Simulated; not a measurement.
**GaS (model structure) sheet: optical absorption**

Wanted: the polarisability per area and the absorbance of a GaS (model structure) sheet. The cell was made here by substitution or stacking, whether or not such a phase is known.

Calculated with an electronic-structure code; DFT, PBE, plane-wave PAW, default files, scalar-relativistic, independent-particle optical response without local fields.

## Step 1: The structure

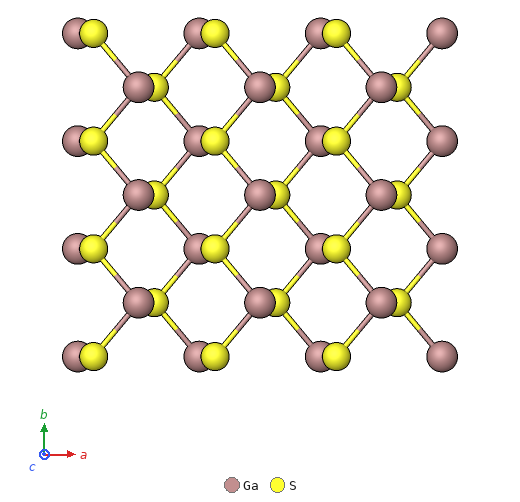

The starting structure, seen from above (gallium pink, sulfur yellow). 3×3×1 cells are drawn. Some periodic images of atoms are drawn too.

The cell holds 4 atoms: 2 Ga and 2 S. Its edges and angles: a = 4.118 Å, b = 3.653 Å, c = 28.891 Å, α = 90.0°, β = 90.0°, γ = 90.0°. All In replaced by Ga in a single layer of InS. Vacuum lies along c. The height across the vacuum is the one that the program set for its solve, not the one typed.

## Step 2: Relaxation

Spectra hang on bond lengths, so the cell is first brought to its minimum.

This step: DFT, PBE, plane-wave PAW, default files, scalar-relativistic, relaxation.

The input, input.yaml:

```yaml
crystal:
  lattice:
    - [4.1182915, 0.0, 0.0]
    - [0.0, 3.65287449, 0.0]
    - [0.0, 0.0, 18.745636]
  atoms:
    - { symbol: Ga, position: [0.0, 0.0, 0.43210289] }
    - { symbol: Ga, position: [0.5, 0.5, 0.56789711] }
    - { symbol: S, position: [0.63, 0.5, 0.44473491] }
    - { symbol: S, position: [0.13, 0.0, 0.55526509] }
  periodic: [true, true, false]
kpoints:
  mp_grid: { grid: [7, 7, 1] }
scf:
  occupations: { method: fermi_dirac, width: 0.05 }
hamiltonian:
  xc: pbe
  pseudopotentials: { kind: paw }
output:
  forces: true
  stress: true
relax:
  f_tol: 0.02
  max_steps: 50
  cell: {}
```

Command:

```sh
$ dft run input.yaml --threads 4 --pin off --max-ram 8192MiB --backend cpu --events-out ev --progress --plain --runs-dir out
```

Numbers of over 12 decimals in the logs are rounded to 6 here.

What it wrote:

```text
Warning: crystal.periodic: the lattice vector that does not repeat stood 0.000° off the slab's normal, 18.746 Å along it as the deck builds it. The run solves the slab on a vector along the normal, 28.891 Å long, with every atom where it was (on the deck's vector they left 16.20 Å outside them, and the widest stretch free of ions among them is 2.07 Å). A fractional position that the run reports is one of the run's ce [...]
crystal.periodic: the lattice vector that does not repeat stood 0.000° off the slab's normal, 18.746 Å along it as the deck builds it. The run solves the slab on a vector along the normal, 28.891 Å long, with every atom where it was (on the deck's vector they left 16.20 Å outside them, and the widest stretch free of ions among them is 2.07 Å). A fractional position that the run reports is one of the run's cell, which [...]
Engine: dft, x86_64-unknown-linux-gnu
Pseudopotentials: kind: paw
Pseudopotential: Ga, paw, valence charge 13, recommended cutoff 420 eV (normal), Ga.paw
Pseudopotential: S, paw, valence charge 6, recommended cutoff 420 eV (normal), S.paw
Functional definition: PBE
  parameter kappa = 0.804
  parameter beta = 0.066725
  exchange = pbe_x(kappa = kappa, mu = beta*pi^2/3)
  correlation = pbe_c(beta = beta)
Crystal: 4 atoms, lattice volume = 434.626 Å³
Basis set: ecut = 420 eV, 8409 PW (Γ), exchange–correlation on 60×50×400 points (8 copies of the dense FFT grid, shifted against one another)
Bands: 23, of which v1, the nominal top of the filled ones, is band 19 counted from 1 (18 counted from 0)
Symmetry: 4 space group operations
Space group: Pmn21 (ITA 31), of the structure as read, at distance tolerance 7.6e-5 Å
k-points: 16 of 49 (time reversal used)
Non-local potential: Ga, projectors of the file, l = 0: 2, l = 1: 2, l = 2: 3, l = 3: 1
Non-local potential: S, projectors of the file, l = 0: 2, l = 1: 2, l = 2: 2
PAW form: soft (Blöchl's): semilocal exchange-correlation on the pseudo side does not see the compensation charge
PAW one-centre angular grid: Ga, 590 points (default); XC on 64 Gauss nodes
PAW one-centre angular grid: S, 110 points (default); XC on 64 Gauss nodes
Initial density: superposition of atomic densities (neutral atoms: chi_scale 0, normalization atom), corrected by the library's trained network
Initial wavefunctions: pseudopotential atomic-orbital guess
Functional: x = pbe(κ = 0.804, μ = 0.219515), c = pbe(β = 0.066725)
SCF iter   1: F=—  HF=-9370.662266 eV  |F-HF|=—  |Δ(HF+E_count)|=         —  Δρ=2.31e-3  dr2=3.74e-2  ethr=1.77e-3  ⟨swp⟩=10.2  Hψ=2394  notcnv=0
preconditioner: auto → LDOS  [metal: Δε(μ)=0.022 eV  Ē_g=13.446 eV  σ=0.050 eV  W_gap=0.11  n_scr=44 (ndim 8)  ℏωp=11.0 eV  f_vac=0.765  D(μ)=2.08/eV (n_scr^D=8)  β→1.0]
SCF iter   2: F=—  HF=-9370.653281 eV  |F-HF|=—  |Δ(HF+E_count)|=   8.98e-3  Δρ=8.51e-4  dr2=3.14e-3  ethr=9.84e-5  ⟨swp⟩=3.3  Hψ=980  notcnv=0
SCF iter   3: F=—  HF=-9370.653275 eV  |F-HF|=—  |Δ(HF+E_count)|=   6.25e-6  Δρ=3.78e-4  dr2=1.40e-3  ethr=8.25e-6  ⟨swp⟩=3.0  Hψ=766  notcnv=0
SCF iter   4: F=—  HF=-9370.653077 eV  |F-HF|=—  |Δ(HF+E_count)|=   1.98e-4  Δρ=1.99e-4  dr2=3.44e-4  ethr=3.70e-6  ⟨swp⟩=3.2  Hψ=771  notcnv=0
SCF iter   5: F=—  HF=-9370.652996 eV  |F-HF|=—  |Δ(HF+E_count)|=   8.11e-5  Δρ=3.72e-5  dr2=6.42e-6  ethr=9.06e-7  ⟨swp⟩=3.0  Hψ=717  notcnv=0
SCF iter   6: F=—  HF=-9370.653028 eV  |F-HF|=—  |Δ(HF+E_count)|=   3.25e-5  Δρ=1.47e-5  dr2=1.12e-6  ethr=1.69e-8  ⟨swp⟩=3.1  Hψ=876  notcnv=0
SCF iter   7: F=—  HF=-9370.653028 eV  |F-HF|=—  |Δ(HF+E_count)|=   5.41e-8  Δρ=6.29e-6  dr2=1.02e-7  ethr=2.95e-9  ⟨swp⟩=2.6  Hψ=823  notcnv=0
SCF iter   8: F=-9370.653028 eV  HF=-9370.653028 eV  |F-HF|=4.97e-8  |Δ(HF+E_count)|=   1.22e-7  Δρ=1.60e-6  dr2=1.07e-8  ethr=2.63e-10  ⟨swp⟩=5.7  Hψ=1689  notcnv=0
SCF 1 converged in 8 iterations: F = -9370.653028 eV  dr2 = 1.07e-8
  greatest PAW one-centre occupation: 0.995 electrons in one spin orbital (limit 2), on the Ga atom at site 1 (counted from 0), in its partial waves of l = 2
relax step   1: F+E_penalty+E_count = -9370.65302837 eV  Δ(F+E_penalty+E_count) = +0.000e0 eV  max|allowed force component| = 1.130e0 eV/Å  Δτ_max = 0.0000 Å  P = +0.673 N/m  Ω = 434.626 Å³  fix = [c, alpha, beta]  reactions: c +0.000 N/m  (8 SCF iters, dr2 threshold 1.00e-7 eV, accepted)
Crystal: 4 atoms, lattice volume = 429.579 Å³
Basis set: ecut = 420 eV, 8369 PW (Γ), exchange–correlation on 60×50×400 points (8 copies of the dense FFT grid, shifted against one another)
Initial density: handed on by an earlier stage of this run
Initial wavefunctions: those handed on with the density
iter 1 solved again at ethr=3.88e-4 eV; its pass at ethr=3.10e-3 eV (dr2=1.47e-1 eV) is discarded
SCF iter   1: F=—  HF=-9371.057249 eV  |F-HF|=—  |Δ(HF+E_count)|=         —  Δρ=5.88e-3  dr2=1.38e-1  ethr=3.88e-4  ⟨swp⟩=1.9  Hψ=2924  notcnv=0
preconditioner: auto → LDOS  [metal: Δε(μ)=0.062 eV  Ē_g=13.446 eV  σ=0.050 eV  W_gap=0.30  n_scr=44 (ndim 8)  ℏωp=11.0 eV  f_vac=0.768  D(μ)=2.51/eV (n_scr^D=8)  β→1.0]
SCF iter   2: F=—  HF=-9371.043064 eV  |F-HF|=—  |Δ(HF+E_count)|=   1.42e-2  Δρ=2.75e-3  dr2=7.80e-2  ethr=3.63e-4  ⟨swp⟩=3.8  Hψ=729  notcnv=0
SCF iter   3: F=—  HF=-9371.027200 eV  |F-HF|=—  |Δ(HF+E_count)|=   1.59e-2  Δρ=1.06e-3  dr2=8.90e-3  ethr=2.05e-4  ⟨swp⟩=3.6  Hψ=814  notcnv=0
SCF iter   4: F=—  HF=-9371.025467 eV  |F-HF|=—  |Δ(HF+E_count)|=   1.73e-3  Δρ=4.48e-4  dr2=1.36e-3  ethr=2.34e-5  ⟨swp⟩=2.5  Hψ=575  notcnv=0
SCF iter   5: F=—  HF=-9371.025280 eV  |F-HF|=—  |Δ(HF+E_count)|=   1.86e-4  Δρ=9.54e-5  dr2=7.21e-5  ethr=3.59e-6  ⟨swp⟩=2.8  Hψ=739  notcnv=0
SCF iter   6: F=—  HF=-9371.025117 eV  |F-HF|=—  |Δ(HF+E_count)|=   1.63e-4  Δρ=7.88e-5  dr2=1.35e-5  ethr=1.90e-7  ⟨swp⟩=3.0  Hψ=889  notcnv=0
SCF iter   7: F=—  HF=-9371.025108 eV  |F-HF|=—  |Δ(HF+E_count)|=   8.60e-6  Δρ=1.45e-5  dr2=9.56e-7  ethr=3.56e-8  ⟨swp⟩=2.6  Hψ=738  notcnv=0
SCF iter   8: F=-9371.025109 eV  HF=-9371.025109 eV  |F-HF|=1.80e-7  |Δ(HF+E_count)|=   9.24e-7  Δρ=4.69e-6  dr2=1.19e-7  ethr=1.05e-9  ⟨swp⟩=6.4  Hψ=1752  notcnv=0
SCF 2 converged in 8 iterations: F = -9371.025109 eV  dr2 = 1.19e-7
relax step   2: F+E_penalty+E_count = -9371.02510948 eV  Δ(F+E_penalty+E_count) = -3.721e-1 eV  max|allowed force component| = 8.153e-1 eV/Å  Δτ_max = 0.1841 Å  P = -0.888 N/m  Ω = 429.579 Å³  energy of the carried Pulay correction = +1.801e-4 eV  fix = [c, alpha, beta]  reactions: c -0.000 N/m  (8 SCF iters, dr2 threshold 4.00e-7 eV, accepted)
Crystal: 4 atoms, lattice volume = 420.004 Å³
Basis set: ecut = 420 eV, 8197 PW (Γ), exchange–correlation on 60×50×400 points (8 copies of the dense FFT grid, shifted against one another)
iter 1 solved again at ethr=1.82e-4 eV; its pass at ethr=3.10e-3 eV (dr2=6.93e-2 eV) is discarded
SCF iter   1: F=—  HF=-9371.314286 eV  |F-HF|=—  |Δ(HF+E_count)|=         —  Δρ=4.63e-3  dr2=6.93e-2  ethr=1.82e-4  ⟨swp⟩=2.1  Hψ=3135  notcnv=0
preconditioner: auto → LDOS  [insulator: Δε(μ)=0.133 eV  Ē_g=13.427 eV  σ=0.050 eV  W_gap=0.53  n_scr=44 (ndim 8)  ℏωp=11.2 eV  f_vac=0.766  D(μ)=1.37/eV (n_scr^D=6)  ε∞_Penn≈1.7  β→1.0]
SCF iter   2: F=—  HF=-9371.313981 eV  |F-HF|=—  |Δ(HF+E_count)|=   3.05e-4  Δρ=1.86e-3  dr2=5.45e-2  ethr=1.82e-4  ⟨swp⟩=4.4  Hψ=911  notcnv=0
SCF iter   3: F=—  HF=-9371.302215 eV  |F-HF|=—  |Δ(HF+E_count)|=   1.18e-2  Δρ=7.44e-4  dr2=6.85e-3  ethr=1.43e-4  ⟨swp⟩=4.6  Hψ=864  notcnv=0
SCF iter   4: F=—  HF=-9371.300656 eV  |F-HF|=—  |Δ(HF+E_count)|=   1.56e-3  Δρ=1.65e-4  dr2=2.32e-4  ethr=1.80e-5  ⟨swp⟩=2.7  Hψ=682  notcnv=0
SCF iter   5: F=—  HF=-9371.300614 eV  |F-HF|=—  |Δ(HF+E_count)|=   4.19e-5  Δρ=3.86e-5  dr2=8.79e-6  ethr=6.11e-7  ⟨swp⟩=3.1  Hψ=777  notcnv=0
SCF iter   6: F=—  HF=-9371.300613 eV  |F-HF|=—  |Δ(HF+E_count)|=   1.26e-6  Δρ=1.40e-5  dr2=4.45e-7  ethr=2.31e-8  ⟨swp⟩=2.9  Hψ=895  notcnv=0
SCF iter   7: F=-9371.300613 eV  HF=-9371.300613 eV  |F-HF|=2.49e-7  |Δ(HF+E_count)|=   5.84e-7  Δρ=5.98e-6  dr2=1.62e-7  ethr=1.05e-9  ⟨swp⟩=6.6  Hψ=2007  notcnv=0
SCF 3 converged in 7 iterations: F = -9371.300613 eV  dr2 = 1.62e-7
relax step   3: F+E_penalty+E_count = -9371.30061306 eV  Δ(F+E_penalty+E_count) = -2.755e-1 eV  max|allowed force component| = 1.465e-1 eV/Å  Δτ_max = 0.1956 Å  P = -2.155 N/m  Ω = 420.004 Å³  energy of the carried Pulay correction = +5.277e-4 eV  fix = [c, alpha, beta]  reactions: c -0.000 N/m  (7 SCF iters, dr2 threshold 4.00e-7 eV, accepted)
[...]
relax step   4: F+E_penalty+E_count = -9371.38622499 eV  Δ(F+E_penalty+E_count) = -8.561e-2 eV  max|allowed force component| = 2.823e-1 eV/Å  Δτ_max = 0.0603 Å  P = -2.004 N/m  Ω = 408.691 Å³  energy of the carried Pulay correction = +9.486e-4 eV  fix = [c, alpha, beta]  reactions: c -0.000 N/m  (7 SCF iters, dr2 threshold 4.00e-7 eV, accepted)
[...]
relax step   5: F+E_penalty+E_count = -9371.51056952 eV  Δ(F+E_penalty+E_count) = -1.243e-1 eV  max|allowed force component| = 1.672e-1 eV/Å  Δτ_max = 0.1006 Å  P = -0.325 N/m  Ω = 386.276 Å³  energy of the carried Pulay correction = +1.817e-3 eV  fix = [c, alpha, beta]  reactions: c -0.000 N/m  (6 SCF iters, dr2 threshold 4.00e-7 eV, accepted)
[...]
relax step   6: F+E_penalty+E_count = -9371.52144678 eV  Δ(F+E_penalty+E_count) = -1.088e-2 eV  max|allowed force component| = 2.518e-2 eV/Å  Δτ_max = 0.0416 Å  P = -0.027 N/m  Ω = 385.375 Å³  energy of the carried Pulay correction = +1.853e-3 eV  fix = [c, alpha, beta]  reactions: c -0.000 N/m  (6 SCF iters, dr2 threshold 4.00e-7 eV, accepted)
[...]
relax step   7: F+E_penalty+E_count = -9371.52162967 eV  Δ(F+E_penalty+E_count) = -1.829e-4 eV  max|allowed force component| = 1.758e-3 eV/Å  Δτ_max = 0.0058 Å  P = -0.006 N/m  Ω = 385.079 Å³  energy of the carried Pulay correction = +1.865e-3 eV  fix = [c, alpha, beta]  reactions: c -0.000 N/m  (6 SCF iters, dr2 threshold 3.96e-8 eV, accepted)
Basis set: ecut = 420 eV, 7489 PW (Γ), exchange–correlation on 50×50×400 points (8 copies of the dense FFT grid, shifted against one another)
Initial wavefunctions: pseudopotential atomic-orbital guess (no wavefunctions were taken with the density)
iter 1 solved again at ethr=2.49e-7 eV; its pass at ethr=3.10e-3 eV (dr2=9.46e-5 eV) is discarded
SCF iter   1: F=—  HF=-9371.520065 eV  |F-HF|=—  |Δ(HF+E_count)|=         —  Δρ=6.58e-5  dr2=4.99e-6  ethr=2.49e-7  ⟨swp⟩=4.9  Hψ=3936  notcnv=0
preconditioner: auto → LDOS  [insulator: Δε(μ)=0.156 eV  Ē_g=13.629 eV  σ=0.050 eV  W_gap=0.52  n_scr=44 (ndim 8)  ℏωp=11.7 eV  f_vac=0.764  D(μ)=1.34/eV (n_scr^D=6)  ε∞_Penn≈1.7  β→1.0]
SCF iter   2: F=—  HF=-9371.520090 eV  |F-HF|=—  |Δ(HF+E_count)|=   2.49e-5  Δρ=4.40e-5  dr2=3.65e-6  ethr=1.31e-8  ⟨swp⟩=3.1  Hψ=860  notcnv=0
SCF iter   3: F=—  HF=-9371.519960 eV  |F-HF|=—  |Δ(HF+E_count)|=   1.30e-4  Δρ=2.59e-5  dr2=1.69e-6  ethr=9.61e-9  ⟨swp⟩=2.5  Hψ=792  notcnv=0
SCF iter   4: F=—  HF=-9371.519958 eV  |F-HF|=—  |Δ(HF+E_count)|=   1.71e-6  Δρ=8.31e-6  dr2=1.75e-7  ethr=4.44e-9  ⟨swp⟩=2.2  Hψ=702  notcnv=0
SCF iter   5: F=—  HF=-9371.519958 eV  |F-HF|=—  |Δ(HF+E_count)|=   2.29e-7  Δρ=1.60e-6  dr2=1.36e-8  ethr=4.60e-10  ⟨swp⟩=3.2  Hψ=872  notcnv=0
SCF iter   6: F=—  HF=-9371.519958 eV  |F-HF|=—  |Δ(HF+E_count)|=   1.11e-8  Δρ=2.89e-7  dr2=4.78e-10  ethr=3.58e-11  ⟨swp⟩=2.5  Hψ=714  notcnv=0
SCF iter   7: F=—  HF=-9371.519958 eV  |F-HF|=—  |Δ(HF+E_count)|=   4.81e-9  Δρ=1.18e-7  dr2=6.37e-11  ethr=1.26e-12  ⟨swp⟩=3.4  Hψ=858  notcnv=0
SCF iter   8: F=-9371.519958 eV  HF=-9371.519958 eV  |F-HF|=4.46e-10  |Δ(HF+E_count)|=   1.15e-9  Δρ=4.26e-8  dr2=2.52e-12  ethr=1.00e-12  ⟨swp⟩=8.7  Hψ=2560  notcnv=0
SCF 8 converged in 8 iterations: F = -9371.519958 eV  dr2 = 2.52e-12
relax step   8: F+E_penalty+E_count = -9371.51995797 eV  Δ(F+E_penalty+E_count) = +1.672e-3 eV  max|allowed force component| = 1.752e-3 eV/Å  Δτ_max = 0.0000 Å  P = -0.009 N/m  Ω = 385.079 Å³  fix = [c, alpha, beta]  reactions: c -0.000 N/m  stress off target by 1.22e-2 N/m on what of the cell is left free  SCF on the basis re-selected at this cell (its energy is not comparable with the rows above)  (8 SCF iters)
basis re-selected at this cell: Δ(F+E_penalty+E_count) = +1.672e-3 eV, ΔP = -0.003 N/m vs the last step (what re-selecting the basis moved, of the pressure what is left beyond the Pulay correction that the steps carried, after the strain that the cell walked since its last selection, with what the two solves' SCF thresholds leave and, on support functions, any second-order correction that the steps lacked; it is no measure of the basis error at this ecutwfc). The dense FFT grid was sized anew with the basis: this SCF ran on 25×25×200 points, the steps before it on 30×25×200, so part of this shift can come from that change (see relax.cell in the input reference). [rest of the remark cut]
SCF converged after 8 iterations
Free energy (F): -9371.519958 eV
Harris-Foulkes:  -9371.519958 eV  (|F-HF|=4.46e-10)
Internal energy: -9371.508805 eV  (E = F + TS)
E sigma→0 (E₀):  -9371.514381 eV
Entropy (-TS):   -0.011153 eV (-2.788 meV/atom)
Fermi energy:    -4.002523 eV
--- Per-component energies (eV) ---
  E_band       = -573.734861
  E_kinetic    = 440.774283
  E_local      = -60085.700338  (includes V_loc(G=0)·N_el)
  E_nonlocal   = 905.153227
  E_hartree    = 29641.124540
  E_xc         = -331.411456
  E_vxc        = -289.082376  (∫ρ·V_xc dr)
  E_paw        = -5175.031845  (= ΣΔE_a)
  E_vpaw       = -827.128580  (= ΣTr[D̂ρ^β])
  E_aug_tail   = -0.000232  (compensation charges beyond the density's cutoff)
  E_ewald      = 25233.583016
  E_smearing   = -0.011153  (= −TS)
  E_closure    = 0.000000  (closes the sum)
  Σ components = -9371.519958   (vs F -9371.519958, Δ=0.00e0)
--- Forces (eV/Å), atoms counted from 1 ---
  atom   1  Ga     0.00004820     0.00000000    -0.00175182
  atom   2  Ga     0.00004820    -0.00000000     0.00175182
  atom   3  S     -0.00004808    -0.00000000     0.00087969
  atom   4  S     -0.00004808     0.00000000    -0.00087969
  max |Σ_I F_I| component: 2.33e-7 eV/Å
--- 2D stress c σ (N/m, compression-positive) ---
       -0.012167      -0.000000      -0.000000
       -0.000000      -0.005273      -0.000000
       -0.000000      -0.000000      -0.000000
  P = ½ c Tr σ = -0.0087 N/m
--- Relaxed structure (7 steps of the walk, 7 accepted, 1 SCFs on fresh bases) ---
  F+E_penalty+E_count = -9371.51995797 eV   max|allowed force component| = 1.752e-3 eV/Å   (the final SCF, on the basis selected at the relaxed cell)
  cell:  # Å, volume = 385.0789 Å³
    - [3.651112, 2.6077972962434267e-17, 0]
    - [2.3130844959708622e-17, 3.650569, 0]
    - [0, 0, 28.891098]
  atoms:
    - { symbol: Ga, position: [0.064996, -4.067677737758013e-18, 0.285412] }
    - { symbol: Ga, position: [0.564996, 0.5, 0.363426] }
    - { symbol: S, position: [0.565004, 0.5, 0.275424] }
    - { symbol: S, position: [0.065004, 4.067677737758012e-18, 0.373414] }
```

Run time: 21 s. Hardware: 4 threads of Intel Xeon Platinum 8488C (Sapphire Rapids), shared host; peak memory 0.77 GiB; 77 s of CPU time.

With the open boundary the program solves in a cell lengthened to 28.9 Å along the normal; volumes below are of that cell.

Relaxation path:

| step | energy less that of the first step (eV) | largest force component (eV/Å) | volume (Å³) |
| --- | --- | --- | --- |
| 1 | 0.0000 | 1.1305 | 434.63 |
| 2 | -0.3721 | 0.8153 | 429.58 |
| 3 | -0.6476 | 0.1465 | 420.00 |
| 4 | -0.7332 | 0.2823 | 408.69 |
| 5 | -0.8575 | 0.1672 | 386.28 |
| 6 | -0.8684 | 0.0252 | 385.38 |
| 7 | -0.8686 | 0.0018 | 385.08 |
| 8* | -0.8669 | 0.0018 | 385.08 |

Relaxation steps marked * repeat the geometry before them on a plane-wave basis chosen anew for their cell, so energy and pressure can jump there.

The run keeps the 4 symmetry operations that it works with, so distortions that break them were not tested.

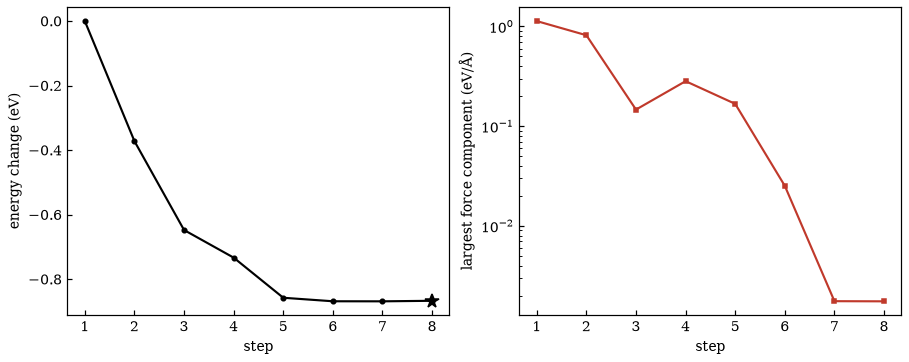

Energy and largest force along the relaxation. Stars mark steps on a basis chosen anew.

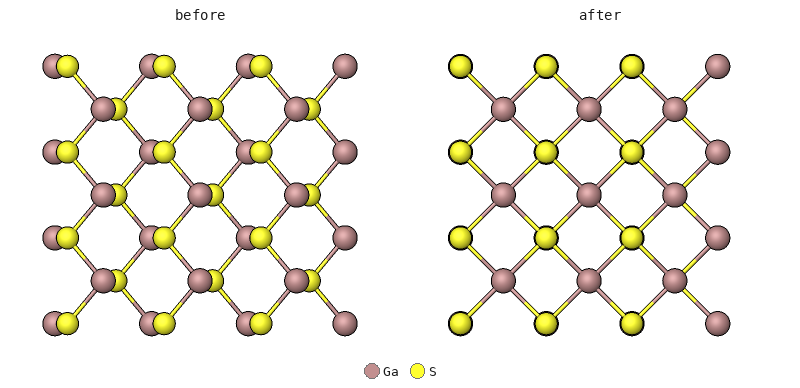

Before and after, at one scale.

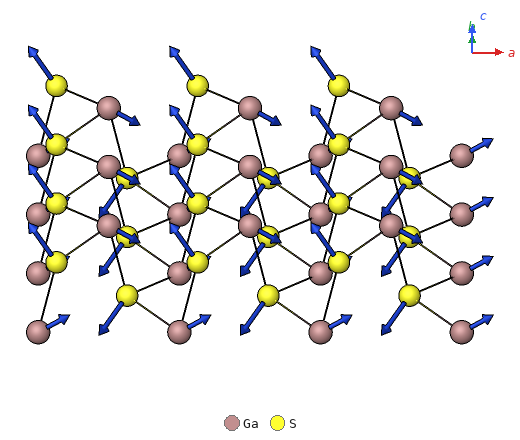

Displacements in the relaxation, exaggerated, measured against the changing cell; the longest in the cell stands for 0.45 Å. 3×3×1 cells are drawn. Some periodic images of atoms are drawn too.

| cell as run | before | after | change |
| --- | --- | --- | --- |
| a (Å) | 4.118 | 3.651 | -11.3 % |
| b (Å) | 3.653 | 3.651 | -0.1 % |

The atoms that moved most (Å, along periodic axes as changes of fractional coordinates times the final cell, across vacuum about the mean position):

| atom | dx | dy | dz | length |
| --- | --- | --- | --- | --- |
| S3 | -0.237 | 0.000 | -0.380 | 0.448 |
| S4 | -0.237 | 0.000 | 0.380 | 0.448 |
| Ga1 | 0.237 | 0.000 | 0.146 | 0.279 |
| Ga2 | 0.237 | 0.000 | -0.146 | 0.279 |

The relaxed structure:

```xyz
4
Lattice="3.6511 0.0000 0.0000 0.0000 3.6506 0.0000 0.0000 0.0000 28.8911" Properties=species:S:1:pos:R:3
Ga    0.2373    0.0000    8.2459
Ga    2.0629    1.8253   10.4998
S     2.0629    1.8253    7.9573
S     0.2373    0.0000   10.7883
```

The relaxation ends with a largest force component of 0.0018 eV/Å.

[end of part 1 of 2]

[Logs are printed without paths, hosts, clocks, repeated set-up lines and the standing remarks that a program may print on its own settings, such as how far it seeks lower states.]

[Hosts, paths, dates, database ids (printed as entryN), source tags and the programs' standing remarks are cut or masked in the printed files.]
